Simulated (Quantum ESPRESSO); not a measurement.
Band-structure run of HfO2 (part 1 of 3)

The run: band-structure run of HfO2 (Pca2₁, 12 atoms in the cell). Method and program: Kohn-Sham DFT of a periodic cell, LDA, GBRV 1.5 LDA, no spin polarisation (Quantum ESPRESSO 7.5).

The structure derives from a Materials Project entry.

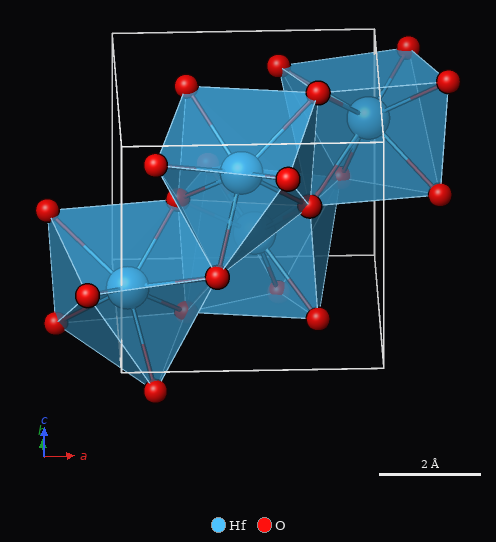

*The structure as given in the input (polyhedral view of the cell of the calculation, seen at an oblique angle; polyhedra are completed across the faces of the cell). An atom can appear more than once, as a periodic image.*

**Input file**
```
&CONTROL
  calculation = 'scf'
  prefix = 'pwscf'
  outdir = './tmp'
  pseudo_dir = './pseudo'
  tprnfor = .true.
  tstress = .true.
  disk_io = 'low'
/
&SYSTEM
  ibrav = 0
  celldm(1) = 8
  nat = 12
  ntyp = 2
  ecutwfc = 45
  ecutrho = 360
  nbnd = 62
  occupations = 'smearing'
  smearing = 'fd'
  degauss = 0.00367493
/
&ELECTRONS
  conv_thr = 2.4d-09
  electron_maxstep = 120
  mixing_beta = 0.5
/
ATOMIC_SPECIES
Hf   178.4900 hf_lda_v1.uspp.F.UPF
O     15.9990 o_lda_v1.2.uspp.F.UPF
CELL_PARAMETERS alat
  1.2329195334899   0.0000000000000   0.0000000000000
  0.0000000000000   1.1822040865714   0.0000000000000
  0.0000000000000   0.0000000000000   1.1887995519998
ATOMIC_POSITIONS crystal
Hf     0.9669940000    0.7325208200    0.7414403500
Hf     0.5330060000    0.7325208200    0.2414403500
Hf     0.4669940000    0.2674791800    0.7414403500
Hf     0.0330060000    0.2674791800    0.2414403500
O      0.6321274500    0.9286454000    0.8792672600
O      0.8678725500    0.9286454000    0.3792672600
O      0.2339485200    0.5398830500    0.4922923900
O      0.2660514800    0.5398830500    0.9922923900
O      0.7660514800    0.4601169500    0.9922923900
O      0.7339485200    0.4601169500    0.4922923900
O      0.1321274500    0.0713546000    0.8792672600
O      0.3678725500    0.0713546000    0.3792672600
K_POINTS automatic
5 6 5 0 0 0
```

**File bands.in**
```
&CONTROL
  calculation = 'bands'
  prefix = 'pwscf'
  outdir = './tmp'
  pseudo_dir = './pseudo'
  disk_io = 'low'
  verbosity = 'high'
/
&SYSTEM
  ibrav = 0
  celldm(1) = 8
  nat = 12
  ntyp = 2
  ecutwfc = 45
  ecutrho = 360
  nbnd = 62
  occupations = 'smearing'
  smearing = 'fd'
  degauss = 0.00367493
/
&ELECTRONS
  conv_thr = 1d-08
  electron_maxstep = 120
  mixing_beta = 0.5
  diago_full_acc = .true.
  startingwfc = 'random'
/
ATOMIC_SPECIES
Hf   178.4900 hf_lda_v1.uspp.F.UPF
O     15.9990 o_lda_v1.2.uspp.F.UPF
CELL_PARAMETERS alat
  1.2329195334899   0.0000000000000   0.0000000000000
  0.0000000000000   1.1822040865714   0.0000000000000
  0.0000000000000   0.0000000000000   1.1887995519998
ATOMIC_POSITIONS crystal
Hf     0.9669940000    0.7325208200    0.7414403500
Hf     0.5330060000    0.7325208200    0.2414403500
Hf     0.4669940000    0.2674791800    0.7414403500
Hf     0.0330060000    0.2674791800    0.2414403500
O      0.6321274500    0.9286454000    0.8792672600
O      0.8678725500    0.9286454000    0.3792672600
O      0.2339485200    0.5398830500    0.4922923900
O      0.2660514800    0.5398830500    0.9922923900
O      0.7660514800    0.4601169500    0.9922923900
O      0.7339485200    0.4601169500    0.4922923900
O      0.1321274500    0.0713546000    0.8792672600
O      0.3678725500    0.0713546000    0.3792672600
K_POINTS crystal
60
 0.0000000000  0.0000000000  0.0000000000 1
 0.0000000000  0.1250000000  0.0000000000 1
 0.0000000000  0.2500000000  0.0000000000 1
 0.0000000000  0.3750000000  0.0000000000 1
 0.0000000000  0.5000000000  0.0000000000 1
 0.0000000000  0.5000000000  0.1250000000 1
 0.0000000000  0.5000000000  0.2500000000 1
 0.0000000000  0.5000000000  0.3750000000 1
 0.0000000000  0.5000000000  0.5000000000 1
 0.0000000000  0.3750000000  0.5000000000 1
 0.0000000000  0.2500000000  0.5000000000 1
 0.0000000000  0.1250000000  0.5000000000 1
 0.0000000000  0.0000000000  0.5000000000 1
 0.0000000000  0.0000000000  0.3750000000 1
 0.0000000000  0.0000000000  0.2500000000 1
 0.0000000000  0.0000000000  0.1250000000 1
 0.0000000000  0.0000000000  0.0000000000 1
 0.1250000000  0.0000000000  0.0000000000 1
 0.2500000000  0.0000000000  0.0000000000 1
 0.3750000000  0.0000000000  0.0000000000 1
 0.5000000000  0.0000000000  0.0000000000 1
 0.5000000000  0.1000000000  0.0000000000 1
 0.5000000000  0.2000000000  0.0000000000 1
 0.5000000000  0.3000000000  0.0000000000 1
 0.5000000000  0.4000000000  0.0000000000 1
 0.5000000000  0.5000000000  0.0000000000 1
 0.5000000000  0.5000000000  0.1000000000 1
 0.5000000000  0.5000000000  0.2000000000 1
 0.5000000000  0.5000000000  0.3000000000 1
 0.5000000000  0.5000000000  0.4000000000 1
 0.5000000000  0.5000000000  0.5000000000 1
 0.5000000000  0.4000000000  0.5000000000 1
 0.5000000000  0.3000000000  0.5000000000 1
 0.5000000000  0.2000000000  0.5000000000 1
 0.5000000000  0.1000000000  0.5000000000 1
 0.5000000000  0.0000000000  0.5000000000 1
 0.5000000000  0.0000000000  0.4000000000 1
 0.5000000000  0.0000000000  0.3000000000 1
 0.5000000000  0.0000000000  0.2000000000 1
 0.5000000000  0.0000000000  0.1000000000 1
 0.5000000000  0.0000000000  0.0000000000 1
 0.0000000000  0.0000000000  0.5000000000 1
 0.1000000000  0.0000000000  0.5000000000 1
 0.2000000000  0.0000000000  0.5000000000 1
 0.3000000000  0.0000000000  0.5000000000 1
 0.4000000000  0.0000000000  0.5000000000 1
 0.5000000000  0.0000000000  0.5000000000 1
 0.5000000000  0.5000000000  0.0000000000 1
 0.4166666667  0.5000000000  0.0000000000 1
 0.3333333333  0.5000000000  0.0000000000 1
 0.2500000000  0.5000000000  0.0000000000 1
 0.1666666667  0.5000000000  0.0000000000 1
 0.0833333333  0.5000000000  0.0000000000 1
 0.0000000000  0.5000000000  0.0000000000 1
 0.0000000000  0.5000000000  0.5000000000 1
 0.1000000000  0.5000000000  0.5000000000 1
 0.2000000000  0.5000000000  0.5000000000 1
 0.3000000000  0.5000000000  0.5000000000 1
 0.4000000000  0.5000000000  0.5000000000 1
 0.5000000000  0.5000000000  0.5000000000 1
```

Run on 2 threads of Intel Xeon (Granite Rapids), 32 GiB of memory available, shared host.

Launch command:
```bash
OMP_NUM_THREADS=1 mpirun -n 2 pw.x -nk 2 -in pw.in > pw.out
OMP_NUM_THREADS=1 mpirun -n 2 pw.x -nk 2 -in bands.in > bands.out
```

**The program's output**
```
This program is part of the open-source Quantum ESPRESSO suite
     for quantum simulation of materials; please cite
         "P. Giannozzi et al., J. Phys.:Condens. Matter 21 395502 (2009);
         "P. Giannozzi et al., J. Phys.:Condens. Matter 29 465901 (2017);
         "P. Giannozzi et al., J. Chem. Phys. 152 154105 (2020);
          URL
     in publications or presentations arising from this work. More details at

     Message from routine setup:
     using ibrav=0 with symmetry is DISCOURAGED, use correct ibrav instead

     K-points division:     npool     =       2
     Subspace diagonalization in iterative solution of the eigenvalue problem:
     a serial algorithm will be used

     G-vector sticks info
     --------------------
     sticks:   dense  smooth     PW     G-vecs:    dense   smooth      PW
     Sum        2671    1339    387               102411    36187    5611

     Using Slab Decomposition

     bravais-lattice index     =            0
     lattice parameter (alat)  =       8.0000  a.u.
     unit-cell volume          =     887.1678 (a.u.)^3
     number of atoms/cell      =           12
     number of atomic types    =            2
     number of electrons       =        96.00
     number of Kohn-Sham states=           62
     kinetic-energy cutoff     =      45.0000  Ry
     charge density cutoff     =     360.0000  Ry
     scf convergence threshold =      2.4E-09
     mixing beta               =       0.5000
     number of iterations used =            8  plain     mixing
     Exchange-correlation= SLA  PZ   NOGX NOGC
                           (   1   1   0   0   0   0   0)

     celldm(1)=   8.000000  celldm(2)=   0.000000  celldm(3)=   0.000000
     celldm(4)=   0.000000  celldm(5)=   0.000000  celldm(6)=   0.000000

     crystal axes: (cart. coord. in units of alat)
               a(1) = (   1.232920   0.000000   0.000000 )
               a(2) = (   0.000000   1.182204   0.000000 )
               a(3) = (   0.000000   0.000000   1.188800 )

     reciprocal axes: (cart. coord. in units 2 pi/alat)
               b(1) = (  0.811083  0.000000  0.000000 )
               b(2) = (  0.000000  0.845878  0.000000 )
               b(3) = (  0.000000  0.000000  0.841185 )

     PseudoPot. # 1 for Hf read from file:
     hf_lda_v1.uspp.F.UPF
     Pseudo is Ultrasoft + core correction, Zval = 12.0
     Generated by new atomic code, or converted to UPF format
     Using radial grid of  921 points,  8 beta functions with:
                l(1) =   0
                l(2) =   0
                l(3) =   0
                l(4) =   1
                l(5) =   1
                l(6) =   2
                l(7) =   2
                l(8) =   3
     Q(r) pseudized with  6 coefficients,  rinner =    1.200   1.200   1.200
                                                       1.200   1.200   1.200
                                                       1.200

     PseudoPot. # 2 for O  read from file:
     o_lda_v1.2.uspp.F.UPF
     Pseudo is Ultrasoft + core correction, Zval =  6.0
     Generated by new atomic code, or converted to UPF format
     Using radial grid of  737 points,  5 beta functions with:
                l(1) =   0
                l(2) =   0
                l(3) =   1
                l(4) =   1
                l(5) =   2
     Q(r) pseudized with  8 coefficients,  rinner =    0.900   0.900   0.900
                                                       0.900   0.900

     atomic species   valence    mass     pseudopotential
     Hf               12.00   178.49000     Hf( 1.00)
     O                 6.00    15.99900     O ( 1.00)

      4 Sym. Ops. (no inversion) found ( 3 have fractional translation)

   Cartesian axes

     site n.     atom                  positions (alat units)
         1        Hf     tau(   1) = (   1.1922258   0.8659891   0.8814240  )
         2        Hf     tau(   2) = (   0.6571535   0.8659891   0.2870242  )
         3        Hf     tau(   3) = (   0.5757660   0.3162150   0.8814240  )
         4        Hf     tau(   4) = (   0.0406937   0.3162150   0.2870242  )
         5        O      tau(   5) = (   0.7793623   1.0978484   1.0452725  )
         6        O      tau(   6) = (   1.0700170   1.0978484   0.4508727  )
         7        O      tau(   7) = (   0.2884397   0.6382519   0.5852370  )
         8        O      tau(   8) = (   0.3280201   0.6382519   1.1796367  )
         9        O      tau(   9) = (   0.9444798   0.5439521   1.1796367  )
        10        O      tau(  10) = (   0.9048995   0.5439521   0.5852370  )
        11        O      tau(  11) = (   0.1629025   0.0843557   1.0452725  )
        12        O      tau(  12) = (   0.4535573   0.0843557   0.4508727  )

     number of k points=    36  Fermi-Dirac smearing, width (Ry)=  0.0037
                       cart. coord. in units 2pi/alat
        k(    1) = (   0.0000000   0.0000000   0.0000000), wk =   0.0133333
        k(    2) = (   0.0000000   0.0000000   0.1682369), wk =   0.0266667
        k(    3) = (   0.0000000   0.0000000   0.3364739), wk =   0.0266667
        k(    4) = (   0.0000000   0.1409796   0.0000000), wk =   0.0266667
        k(    5) = (   0.0000000   0.1409796   0.1682369), wk =   0.0533333
        k(    6) = (   0.0000000   0.1409796   0.3364739), wk =   0.0533333
        k(    7) = (   0.0000000   0.2819592   0.0000000), wk =   0.0266667
        k(    8) = (   0.0000000   0.2819592   0.1682369), wk =   0.0533333
        k(    9) = (   0.0000000   0.2819592   0.3364739), wk =   0.0533333
        k(   10) = (   0.0000000  -0.4229388   0.0000000), wk =   0.0133333
        k(   11) = (   0.0000000  -0.4229388   0.1682369), wk =   0.0266667
        k(   12) = (   0.0000000  -0.4229388   0.3364739), wk =   0.0266667
        k(   13) = (   0.1622166   0.0000000   0.0000000), wk =   0.0266667
        k(   14) = (   0.1622166   0.0000000   0.1682369), wk =   0.0533333
        k(   15) = (   0.1622166   0.0000000   0.3364739), wk =   0.0533333
        k(   16) = (   0.1622166   0.1409796   0.0000000), wk =   0.0533333
        k(   17) = (   0.1622166   0.1409796   0.1682369), wk =   0.1066667
        k(   18) = (   0.1622166   0.1409796   0.3364739), wk =   0.1066667
        k(   19) = (   0.1622166   0.2819592   0.0000000), wk =   0.0533333
        k(   20) = (   0.1622166   0.2819592   0.1682369), wk =   0.1066667
        k(   21) = (   0.1622166   0.2819592   0.3364739), wk =   0.1066667
        k(   22) = (   0.1622166  -0.4229388   0.0000000), wk =   0.0266667
        k(   23) = (   0.1622166  -0.4229388   0.1682369), wk =   0.0533333
        k(   24) = (   0.1622166  -0.4229388   0.3364739), wk =   0.0533333
        k(   25) = (   0.3244332   0.0000000   0.0000000), wk =   0.0266667
        k(   26) = (   0.3244332   0.0000000   0.1682369), wk =   0.0533333
        k(   27) = (   0.3244332   0.0000000   0.3364739), wk =   0.0533333
        k(   28) = (   0.3244332   0.1409796   0.0000000), wk =   0.0533333
        k(   29) = (   0.3244332   0.1409796   0.1682369), wk =   0.1066667
        k(   30) = (   0.3244332   0.1409796   0.3364739), wk =   0.1066667
        k(   31) = (   0.3244332   0.2819592   0.0000000), wk =   0.0533333
        k(   32) = (   0.3244332   0.2819592   0.1682369), wk =   0.1066667
        k(   33) = (   0.3244332   0.2819592   0.3364739), wk =   0.1066667
        k(   34) = (   0.3244332  -0.4229388   0.0000000), wk =   0.0266667
        k(   35) = (   0.3244332  -0.4229388   0.1682369), wk =   0.0533333
        k(   36) = (   0.3244332  -0.4229388   0.3364739), wk =   0.0533333

     Dense  grid:   102411 G-vectors     FFT dimensions: (  60,  60,  60)

     Smooth grid:    36187 G-vectors     FFT dimensions: (  48,  45,  48)

     Check: negative core charge=   -0.000002

     Initial potential from superposition of free atoms

     starting charge      88.0000, renormalised to      96.0000

     negative rho (up, down):  4.687E-01 0.000E+00
     Starting wfcs are   84 randomized atomic wfcs

     Self-consistent Calculation

     iteration #  1     ecut=    45.00 Ry     beta= 0.50
     Davidson diagonalization with overlap
     ethr =  1.00E-02,  avg # of iterations =  2.0

     negative rho (up, down):  4.494E-01 0.000E+00

     total energy              =    -894.08128140 Ry
     estimated scf accuracy    <       3.96761402 Ry

     iteration #  2     ecut=    45.00 Ry     beta= 0.50
     Davidson diagonalization with overlap
     ethr =  4.13E-03,  avg # of iterations =  2.0

     negative rho (up, down):  4.518E-01 0.000E+00

     total energy              =    -894.56431715 Ry
     estimated scf accuracy    <       0.63767753 Ry

     iteration #  3     ecut=    45.00 Ry     beta= 0.50
     Davidson diagonalization with overlap
     ethr =  6.64E-04,  avg # of iterations =  2.4

     negative rho (up, down):  4.563E-01 0.000E+00

     total energy              =    -894.65571490 Ry
     estimated scf accuracy    <       0.05287343 Ry

     iteration #  4     ecut=    45.00 Ry     beta= 0.50
     Davidson diagonalization with overlap
     c_bands:  1 eigenvalues not converged
     ethr =  5.51E-05,  avg # of iterations =  8.2

     negative rho (up, down):  4.603E-01 0.000E+00

     total energy              =    -894.66584484 Ry
     estimated scf accuracy    <       0.00235021 Ry

     iteration #  5     ecut=    45.00 Ry     beta= 0.50
     Davidson diagonalization with overlap
     ethr =  2.45E-06,  avg # of iterations =  8.4

     negative rho (up, down):  4.604E-01 0.000E+00

     total energy              =    -894.66612885 Ry
     estimated scf accuracy    <       0.00030229 Ry

     iteration #  6     ecut=    45.00 Ry     beta= 0.50
     Davidson diagonalization with overlap
     ethr =  3.15E-07,  avg # of iterations =  2.0

     negative rho (up, down):  4.603E-01 0.000E+00

     total energy              =    -894.66616472 Ry
     estimated scf accuracy    <       0.00002932 Ry

     iteration #  7     ecut=    45.00 Ry     beta= 0.50
     Davidson diagonalization with overlap
     ethr =  3.05E-08,  avg # of iterations =  2.1
```

Run time: the LDA band structure behind this (12 atoms in its input) took 3.4 min of wall time on 2 MPI ranks of Intel Xeon 6975P-C (Granite Rapids). The machine was shared with other jobs, which can slow a run.
